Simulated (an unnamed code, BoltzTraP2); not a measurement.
## Band extrema and thermoelectric coefficients of TlBr

Aim: where do the bands of TlBr have their extrema, how heavy are electrons and holes, and what Seebeck coefficient follows?

Program: the unnamed code. Level of theory: DFT LDA, scalar-relativistic, plane waves, PAW. Results are calculated unless marked as measured.

### 1. Set-up

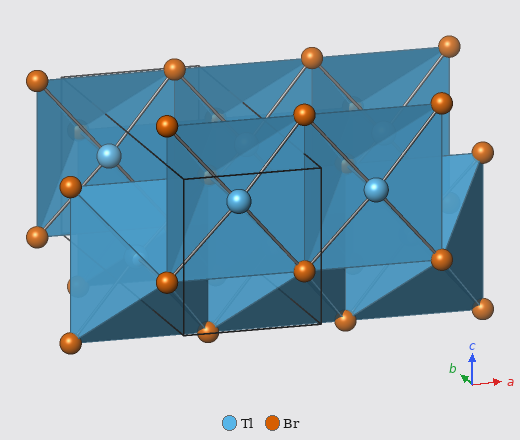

The cell as given, slightly off an axis (thallium blue, bromine orange). 2×1×1 cells are drawn. This picture shows the conventional cell, with its axes. Some periodic images of atoms are drawn too.

Coordinates:

```cif
data_structure
_symmetry_space_group_name_H-M 'Cmcm'
_symmetry_Int_Tables_number 63
_cell_length_a 4.4195
_cell_length_b 12.4445
_cell_length_c 4.9718
_cell_angle_alpha 90.000
_cell_angle_beta 90.000
_cell_angle_gamma 90.000
_cell_volume 273.44
loop_
_atom_site_label
_atom_site_type_symbol
_atom_site_symmetry_multiplicity
_atom_site_Wyckoff_symbol
_atom_site_fract_x
_atom_site_fract_y
_atom_site_fract_z
_atom_site_occupancy
Tl1 Tl 4 c 0.00000 0.61107 0.75000 1
Br1 Br 4 c 0.50000 0.63674 0.25000 1
```

### 2. A first look on a coarse mesh

A cheap first run: it tells metal from semiconductor and sets the mesh and the occupations of what follows.

Contents of input.yaml:

```yaml
crystal:
  lattice:
    - [2.209754, -6.222271, 0.0]
    - [2.209754, 6.222271, 0.0]
    - [0.0, 0.0, 4.971758]
  atoms:
    - { symbol: Tl, position: [0.388934, 0.611066, 0.75] }
    - { symbol: Tl, position: [0.611066, 0.388934, 0.25] }
    - { symbol: Br, position: [0.863257, 0.136743, 0.25] }
    - { symbol: Br, position: [0.136743, 0.863257, 0.75] }
kpoints:
  mp_grid: { grid: [4, 4, 4] }
hamiltonian:
  xc: lda
scf:
  occupations: { method: gaussian, width: 0.1 }
output:
  forces: true
  stress: true
  eigenvalues: true
```

Command:

```
$ dft run input.yaml --threads 2 --pin off --max-ram 5120MiB --backend cpu --events-out ev --progress --plain --runs-dir out
```

Numbers of over 12 decimals in the logs are rounded to 6 here.

Output:

```text
Engine: dft, x86_64-unknown-linux-gnu
Pseudopotentials: kind: paw
Pseudopotential: Tl, paw, valence charge 13, recommended cutoff 420 eV (normal), Tl.paw
Pseudopotential: Br, paw, valence charge 7, recommended cutoff 420 eV (normal), Br.paw
Functional definition: SPW92
  exchange = slater_x
  correlation = pw_c
Crystal: 4 atoms, lattice volume = 136.720 Å³
Basis set: ecut = 420 eV, 2651 PW (Γ)
Bands: 24, of which v1, the nominal top of the filled ones, is band 20 counted from 1 (19 counted from 0)
Symmetry: 8 space group operations
Space group: Cmcm (ITA 63), of the structure as read, at distance tolerance 5.2e-5 Å
k-points: 21 of 64
Non-local potential: Tl, projectors of the file, l = 0: 2, l = 1: 2, l = 2: 2, l = 3: 1
Non-local potential: Br, projectors of the file, l = 0: 2, l = 1: 2, l = 2: 2
PAW form: soft (Blöchl's): semilocal exchange-correlation on the pseudo side does not see the compensation charge
PAW frozen core: Tl, regenerated for the run's functional, and the local potential with it (the file was generated under x = pbe(κ = 0.804, μ = 0.219515), c = pbe(β = 0.066725))
PAW frozen core: Br, regenerated for the run's functional, and the local potential with it (the file was generated under x = pbe(κ = 0.804, μ = 0.219515), c = pbe(β = 0.066725))
PAW one-centre angular grid: Tl, 590 points (default); XC on 64 Gauss nodes
PAW one-centre angular grid: Br, 110 points (default); XC on 64 Gauss nodes
Initial density: superposition of atomic densities (neutral atoms: chi_scale 0, normalization atom), corrected by the library's trained network
Initial wavefunctions: pseudopotential atomic-orbital guess
Functional: x = slater, c = lda
SCF iter   1: F=—  HF=-27683.721283 eV  |F-HF|=—  |Δ(HF+E_count)|=         —  Δρ=4.31e-3  dr2=2.99e-2  ethr=1.77e-3  ⟨swp⟩=6.7  Hψ=2243  notcnv=0
preconditioner: auto → Resta (q_TF=auto, 2.223 Å⁻¹)  ε∞=4.3  [insulator: Δε(μ)=2.168 eV  Ē_g=11.122 eV  σ=0.100 eV  W_gap=1.00  n_scr=26 (ndim 8)  ℏωp=20.1 eV  f_vac=0.019  D(μ)=0.00/eV (n_scr^D=0)  ε∞_Penn≈4.3]
SCF iter   2: F=—  HF=-27683.709185 eV  |F-HF|=—  |Δ(HF+E_count)|=   1.21e-2  Δρ=2.07e-3  dr2=6.18e-3  ethr=7.49e-5  ⟨swp⟩=2.2  Hψ=1039  notcnv=0
SCF iter   3: F=—  HF=-27683.707404 eV  |F-HF|=—  |Δ(HF+E_count)|=   1.78e-3  Δρ=4.81e-4  dr2=3.42e-4  ethr=1.55e-5  ⟨swp⟩=2.4  Hψ=881  notcnv=0
SCF iter   4: F=—  HF=-27683.707357 eV  |F-HF|=—  |Δ(HF+E_count)|=   4.71e-5  Δρ=7.53e-5  dr2=7.56e-6  ethr=8.54e-7  ⟨swp⟩=2.6  Hψ=854  notcnv=0
SCF iter   5: F=—  HF=-27683.707356 eV  |F-HF|=—  |Δ(HF+E_count)|=   1.30e-6  Δρ=2.25e-5  dr2=5.53e-7  ethr=1.89e-8  ⟨swp⟩=2.7  Hψ=890  notcnv=0
SCF iter   6: F=-27683.707356 eV  HF=-27683.707356 eV  |F-HF|=8.00e-9  |Δ(HF+E_count)|=   4.81e-7  Δρ=2.92e-6  dr2=1.62e-8  ethr=2.50e-10  ⟨swp⟩=6.8  Hψ=2472  notcnv=0
SCF 1 converged in 6 iterations: F = -27683.707356 eV  dr2 = 1.62e-8
  greatest PAW one-centre occupation: 0.966 electrons in one spin orbital (limit 2), on the Tl atom at site 1 (counted from 0), in its partial waves of l = 2
SCF converged after 6 iterations
Free energy (F): -27683.707356 eV
Harris-Foulkes:  -27683.707356 eV  (|F-HF|=8.00e-9)
Internal energy: -27683.707356 eV  (E = F + TS)
E sigma→0 (E₀):  -27683.707356 eV
Fermi energy:    4.898501 eV
--- Per-component energies (eV) ---
  E_band       = -129.285826
  E_kinetic    = 928.253750
  E_local      = -2623.497401  (includes V_loc(G=0)·N_el)
  E_nonlocal   = 787.289331
  E_hartree    = 920.263462
  E_xc         = -978.840781
  E_vxc        = -493.604135  (∫ρ·V_xc dr)
  E_paw        = -24053.966415  (= ΣΔE_a)
  E_vpaw       = -568.257511  (= ΣTr[D̂ρ^β])
  E_aug_tail   = 0.000063  (compensation charges beyond the density's cutoff)
  E_ewald      = -2663.339266
  E_core_change = 0.129901  (= ΣΔE_core)
  E_smearing   = -0.000000  (= −TS)
  E_closure    = -0.000000  (closes the sum)
  Σ components = -27683.707356   (vs F -27683.707356, Δ=0.00e0)
--- Forces (eV/Å), atoms counted from 1 ---
  atom   1  Tl     0.00000000     0.09491500     0.00000000
  atom   2  Tl    -0.00000000    -0.09491500    -0.00000000
  atom   3  Br     0.00000000     0.02894419     0.00000000
  atom   4  Br    -0.00000000    -0.02894419    -0.00000000
  max |Σ_I F_I| component: 6.94e-18 eV/Å
--- Stress (GPa, compression-positive) ---
       -2.531655      -0.000000       0.000000
       -0.000000      -2.612430      -0.000000
        0.000000      -0.000000      -2.870722
  P = ⅓ Tr σ = -2.6716 GPa (-26.716 kbar)
--- Band table (eV; the first three rows and the last of 21) ---
  k-point 0: bands = [... 16 lower, 2.4553, 2.5115, 2.5579, 2.9770, 8.4735, 9.0416, 9.4255, 9.7825]
  k-point 1: bands = [... 16 lower, 2.6134, 2.6974, 3.0623, 3.0994, 7.5718, 8.5127, 8.8684, 8.9196]
  k-point 2: bands = [... 16 lower, 2.8182, 2.8182, 3.7320, 3.7320, 7.0114, 7.0114, 8.5272, 8.5272]
  k-point 20: bands = [... 16 lower, 2.8773, 2.8773, 3.7953, 3.7953, 6.0597, 6.0597, 8.9075, 8.9075]
```

The job ended after 1.2 s (2 threads of Intel Xeon 6975P-C (Granite Rapids), shared host; peak memory 0.44 GiB; 2.2 s of CPU time).

A gap read on the k-mesh alone can miss the band edges.

This step gave:

* free energy: -27683.7074 eV
* pressure: -2.672 GPa
* energy per atom: -6920.9268 eV
* volume per atom: 34.18 Å³
* VBM k: -0.5, -0.5, -0.5
* CBM k: 0.25, 0.25, 0
* gap on the ground-state mesh: 2.206 eV
* direct gap on the ground-state mesh: 2.264 eV

Force by atom:

| atom | x (eV/Å) | y (eV/Å) | z (eV/Å) | size |
| --- | --- | --- | --- | --- |
| Tl1 | 0.0000 | 0.0949 | 0.0000 | 0.0949 |
| Tl2 | 0.0000 | -0.0949 | 0.0000 | 0.0949 |
| Br3 | 0.0000 | 0.0289 | 0.0000 | 0.0289 |
| Br4 | 0.0000 | -0.0289 | 0.0000 | 0.0289 |

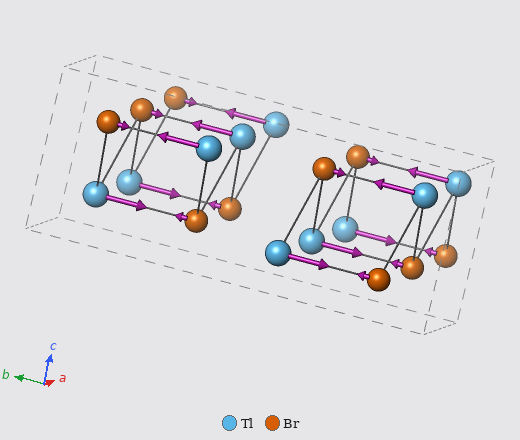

Force as arrows, the longest 0.0949 eV/Å. 2×1×1 conventional cells are drawn. Some periodic images of atoms are drawn too.

The cell starts stretched (-2.7 GPa), and the mesh shows a gap of 2.21 eV.

### 3. Relaxation

Band edges move by tens of meV for each per cent of volume, so cell and ions are relaxed before anything is read from the bands.

input.yaml, the sections that differ from step 2:

```yaml
kpoints:
  mp_grid: { grid: [8, 8, 6] }
scf:
  occupations: { method: gaussian, width: 0.02 }
relax:
  adjacent_minimum: "off"
  f_tol: 0.005
  max_steps: 80
  cell: { stress_tol: 0.05 }
# crystal, hamiltonian, output: as in step 2
```

Output:

```text
[...]
Crystal: 4 atoms, lattice volume = 136.720 Å³
Basis set: ecut = 420 eV, 2651 PW (Γ)
Bands: 24, of which v1, the nominal top of the filled ones, is band 20 counted from 1 (19 counted from 0)
Symmetry: 8 space group operations
[...]
k-points: 84 of 384
[...]
SCF iter   1: F=—  HF=-27683.721556 eV  |F-HF|=—  |Δ(HF+E_count)|=         —  Δρ=4.30e-3  dr2=2.98e-2  ethr=1.77e-3  ⟨swp⟩=7.6  Hψ=9597  notcnv=0
[...]
SCF iter   6: F=-27683.707490 eV  HF=-27683.707490 eV  |F-HF|=4.14e-9  |Δ(HF+E_count)|=   6.26e-7  Δρ=3.58e-6  dr2=2.49e-8  ethr=2.50e-10  ⟨swp⟩=6.2  Hψ=9766  notcnv=0
SCF 1 converged in 6 iterations: F = -27683.707490 eV  dr2 = 2.49e-8
[...]
relax step   1: F+E_penalty+E_count = -27683.70748987 eV  Δ(F+E_penalty+E_count) = +0.000e0 eV  max|allowed force component| = 9.869e-2 eV/Å  Δτ_max = 0.0000 Å  P = -2.665 GPa  Ω = 136.720 Å³  (6 SCF iters, dr2 threshold 1.00e-7 eV, accepted)
Crystal: 4 atoms, lattice volume = 126.288 Å³
Basis set: ecut = 420 eV, 2459 PW (Γ)
[...]
iter 1 solved again at ethr=6.10e-5 eV; its pass at ethr=3.10e-3 eV (dr2=2.44e-2 eV) is discarded
[...]
SCF iter   6: F=-27683.834526 eV  HF=-27683.834526 eV  |F-HF|=6.69e-9  |Δ(HF+E_count)|=   2.48e-8  Δρ=5.38e-6  dr2=5.03e-8  ethr=1.00e-9  ⟨swp⟩=6.1  Hψ=9207  notcnv=0
SCF 2 converged in 6 iterations: F = -27683.834526 eV  dr2 = 5.03e-8
relax step   2: F+E_penalty+E_count = -27683.83452553 eV  Δ(F+E_penalty+E_count) = -1.270e-1 eV  max|allowed force component| = 7.682e-2 eV/Å  Δτ_max = 0.0225 Å  P = -1.021 GPa  Ω = 126.288 Å³  energy of the carried Pulay correction = +1.723e-3 eV  (6 SCF iters, dr2 threshold 4.00e-7 eV, accepted)
Crystal: 4 atoms, lattice volume = 119.272 Å³
Basis set: ecut = 420 eV, 2327 PW (Γ)
[...]
SCF iter   6: F=-27683.860678 eV  HF=-27683.860678 eV  |F-HF|=6.76e-9  |Δ(HF+E_count)|=   4.24e-8  Δρ=4.60e-6  dr2=3.90e-8  ethr=1.00e-9  ⟨swp⟩=6.0  Hψ=9308  notcnv=0
SCF 3 converged in 6 iterations: F = -27683.860678 eV  dr2 = 3.90e-8
relax step   3: F+E_penalty+E_count = -27683.86067846 eV  Δ(F+E_penalty+E_count) = -2.615e-2 eV  max|allowed force component| = 6.516e-2 eV/Å  Δτ_max = 0.0531 Å  P = +0.337 GPa  Ω = 119.272 Å³  energy of the carried Pulay correction = +2.972e-3 eV  (6 SCF iters, dr2 threshold 4.00e-7 eV, accepted)
[...]
relax step   4: F+E_penalty+E_count = -27683.86427829 eV  Δ(F+E_penalty+E_count) = -3.600e-3 eV  max|allowed force component| = 3.927e-3 eV/Å  Δτ_max = 0.0338 Å  P = +0.004 GPa  Ω = 120.023 Å³  energy of the carried Pulay correction = +2.835e-3 eV  (5 SCF iters, dr2 threshold 4.00e-7 eV, accepted)
[...]
SCF iter   6: F=-27683.861575 eV  HF=-27683.861575 eV  |F-HF|=1.46e-11  |Δ(HF+E_count)|=  2.18e-11  Δρ=3.44e-8  dr2=1.80e-12  ethr=1.00e-12  ⟨swp⟩=4.0  Hψ=6626  notcnv=0
SCF 5 converged in 6 iterations: F = -27683.861575 eV  dr2 = 1.80e-12
relax step   5: F+E_penalty+E_count = -27683.86157466 eV  Δ(F+E_penalty+E_count) = +2.704e-3 eV  max|allowed force component| = 3.886e-3 eV/Å  Δτ_max = 0.0000 Å  P = -0.002 GPa  Ω = 120.023 Å³  stress off target by 3.34e-2 GPa  SCF on the basis re-selected at this cell (its energy is not comparable with the rows above)  (6 SCF iters)
basis re-selected at this cell: Δ(F+E_penalty+E_count) = +2.704e-3 eV, ΔP = -0.006 GPa vs the last step (what re-selecting the basis moved, of the pressure what is left beyond the Pulay correction that the steps carried, after the strain that the cell walked since its last selection, with what the two solves' SCF thresholds leave and, on support functions, any second-order correction that the steps lacked; it is no measure of the basis error at this ecutwfc). The dense FFT grid was sized anew with the basis: this SCF ran on 45×45×32 points, the steps before it on 45×45×36, so part of this shift can come from that change (see relax.cell in the input reference). [rest of the remark cut]
SCF converged after 6 iterations
Free energy (F): -27683.861575 eV
[...]
Internal energy: -27683.861575 eV  (E = F + TS)
E sigma→0 (E₀):  -27683.861575 eV
Fermi energy:    6.432825 eV
[...]
--- Forces (eV/Å), atoms counted from 1 ---
  atom   1  Tl     0.00000000     0.00080662     0.00000000
  atom   2  Tl    -0.00000000    -0.00080662    -0.00000000
  atom   3  Br     0.00000000     0.00388620     0.00000000
  atom   4  Br    -0.00000000    -0.00388620    -0.00000000
  max |Σ_I F_I| component: 5.55e-17 eV/Å
--- Stress (GPa, compression-positive) ---
        0.033446      -0.000000       0.000000
       -0.000000      -0.010572      -0.000000
        0.000000      -0.000000      -0.028046
  P = ⅓ Tr σ = -0.0017 GPa (-0.017 kbar)
--- Band table (eV; the first three rows and the last of 84) ---
  k-point 0: bands = [... 16 lower, 3.6088, 3.7063, 3.7297, 4.3286, 10.2490, 10.7379, 11.0925, 11.2336]
  k-point 1: bands = [... 16 lower, 3.7071, 3.8028, 4.1022, 4.3734, 9.6559, 10.3951, 10.7260, 11.3846]
  k-point 2: bands = [... 16 lower, 3.9293, 4.0004, 4.8217, 4.9900, 8.6094, 9.6179, 10.1435, 10.6087]
  k-point 83: bands = [... 16 lower, 4.1807, 4.1807, 5.3185, 5.3185, 7.6987, 7.6987, 10.5441, 10.5441]
--- Relaxed structure (4 steps of the walk, 4 accepted, 1 SCFs on fresh bases) ---
  F+E_penalty+E_count = -27683.86157466 eV   max|allowed force component| = 3.886e-3 eV/Å   (the final SCF, on the basis selected at the relaxed cell)
  cell:  # Å, volume = 120.0226 Å³
    - [2.128294, -5.937431, 1.0017789550306482e-17]
    - [2.128294, 5.937431, 1.001778955030654e-17]
    - [2.2539171934546922e-17, 0, 4.749006]
  atoms:
    - { symbol: Tl, position: [0.394112, 0.605888, 0.750000] }
    - { symbol: Tl, position: [0.605888, 0.394112, 0.250000] }
    - { symbol: Br, position: [0.861914, 0.138086, 0.250000] }
    - { symbol: Br, position: [0.138086, 0.861914, 0.750000] }
```

Run time: 18 s. Hardware: 2 threads; peak memory 0.59 GiB; 35 s of CPU time.

The steps of the relaxation:

| step | energy less that of the first step (eV) | largest force component (eV/Å) | pressure (GPa) | volume (Å³) |
| --- | --- | --- | --- | --- |
| 1 | 0.0000 | 0.0987 | -2.67 | 136.72 |
| 2 | -0.1270 | 0.0768 | -1.02 | 126.29 |
| 3 | -0.1532 | 0.0652 | 0.34 | 119.27 |
| 4 | -0.1568 | 0.0039 | 0.00 | 120.02 |
| 5* | -0.1541 | 0.0039 | 0.00 | 120.02 |

Relaxation steps marked * repeat the geometry before them on a plane-wave basis chosen anew for their cell, so energy and pressure can jump there.

Forces are held to the 8 operations that the run works with; a distortion that breaks them can't arise in this run.

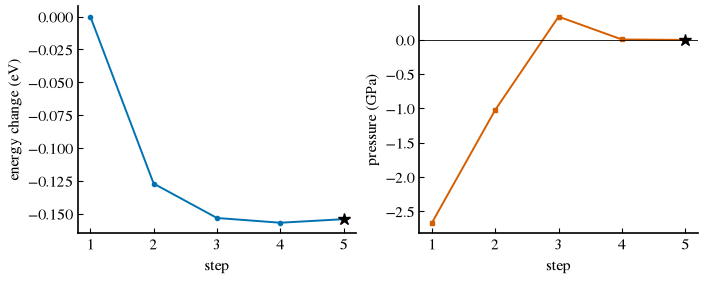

Energy and pressure along the relaxation. Stars mark steps on a basis chosen anew.

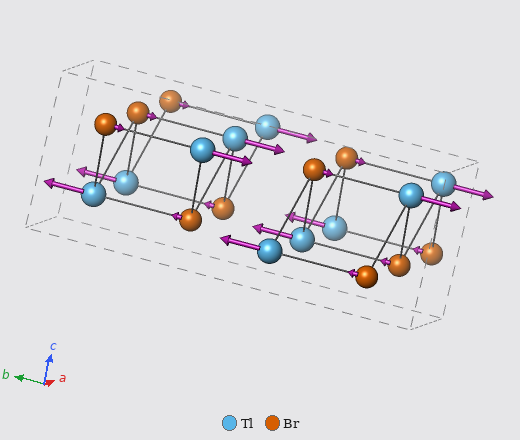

Displacements in the relaxation, exaggerated, measured against the changing cell; the longest in the cell stands for 0.06 Å. 2×1×1 conventional cells are drawn. Some periodic images of atoms are drawn too.

```csv
"conventional cell, symmetrised",before,after,change
a (Å),4.420,4.257,-3.7 %
b (Å),12.445,11.875,-4.6 %
c (Å),4.972,4.749,-4.5 %
volume (Å³/atom),34.18,30.01,-12.2 %
```

The atoms that moved most (Å, as changes of fractional coordinates times the final cell):

| atom | dx | dy | dz | length |
| --- | --- | --- | --- | --- |
| Tl1 | 0.000 | -0.061 | 0.000 | 0.061 |
| Tl2 | 0.000 | 0.061 | 0.000 | 0.061 |
| Br3 | 0.000 | 0.016 | 0.000 | 0.016 |
| Br4 | 0.000 | -0.016 | 0.000 | 0.016 |

The relaxed structure:

```xyz
4
Lattice="2.1283 -5.9374 0.0000 2.1283 5.9374 0.0000 0.0000 0.0000 4.7490" Properties=species:S:1:pos:R:3 pbc="T T T"
Tl    2.1283    1.2574    3.5618
Tl    2.1283   -1.2574    1.1873
Br    2.1283   -4.2977    1.1873
Br    2.1283    4.2977    3.5618
```

Numbers from this step:

```
free energy                         : -27683.8616 eV
pressure                            : -0.001724 GPa
energy per atom                     : -6920.9654 eV
volume per atom                     : 30.01 Å³
VBM k                               : -0.5, -0.5, 0.3333
CBM k                               : -0.5, -0.5, 0.3333
gap on the ground-state mesh        : 1.772 eV
direct gap on the ground-state mesh : 1.772 eV
```

The relaxation ends with a largest force component of 0.0039 eV/Å and a pressure of 0.00 GPa.

### 4. Relaxation

This relaxation starts from the cell in which the run before ended, with a plane-wave basis chosen for that cell.

input.yaml, the sections that differ from step 3:

```yaml
crystal:
  lattice:
    - [2.1282940929, -5.9374314774, 0.0]
    - [2.1282940929, 5.9374314774, 0.0]
    - [0.0, 0.0, 4.7490062169]
  atoms:
    - { symbol: Tl, position: [0.3941121067, 0.6058878933, 0.75] }
    - { symbol: Tl, position: [0.6058878933, 0.3941121067, 0.25] }
    - { symbol: Br, position: [0.8619143709, 0.1380856291, 0.25] }
    - { symbol: Br, position: [0.1380856291, 0.8619143709, 0.75] }
output:
  forces: true
  stress: true
  eigenvalues: true
  write_density: true
  write_potential: true
  elf: true
  volumetric_format: npy
# kpoints, hamiltonian, scf, relax: as in step 3
```

Output:

```text
[...]
Crystal: 4 atoms, lattice volume = 120.023 Å³
Basis set: ecut = 420 eV, 2331 PW (Γ)
Bands: 24, of which v1, the nominal top of the filled ones, is band 20 counted from 1 (19 counted from 0)
Symmetry: 8 space group operations
[...]
k-points: 84 of 384
[...]
cell:  # Å, volume = 120.0226 Å³
    - [2.1282940929, -5.9374314774, 0.0]
    - [2.1282940929, 5.9374314774, 0.0]
    - [0.0, 0.0, 4.7490062169]
  atoms:
    - { symbol: Tl, position: [0.394112, 0.6058878933, 0.75] }
    - { symbol: Tl, position: [0.6058878933, 0.394112, 0.25] }
    - { symbol: Br, position: [0.8619143709, 0.1380856291, 0.25] }
    - { symbol: Br, position: [0.1380856291, 0.8619143709, 0.75] }
[key lines of the parts left out:]
SCF converged after 4 iterations
Free energy (F): -27683.861575 eV
Fermi energy:    6.432826 eV
P = ⅓ Tr σ = -0.0017 GPa (-0.017 kbar)
```

The job ended after 7 s (2 threads; peak memory 0.56 GiB; 14 s of CPU time).

Little changed from the start: no atom moved by 0.005 Å and no cell edge by 0.1 %.

Numbers from this step:

* pressure: -0.001726 GPa

(Continued in part 2 of 5.)

[Launcher and loader lines and one remark on files are left out of these logs.]

[Logs are printed without paths, hosts, clocks, repeated set-up lines and the standing remarks that a program may print on its own settings, such as how far it seeks lower states.]

[Hosts, paths, dates, database ids (printed as entryN), source tags and the programs' standing remarks are cut or masked in the printed files.]
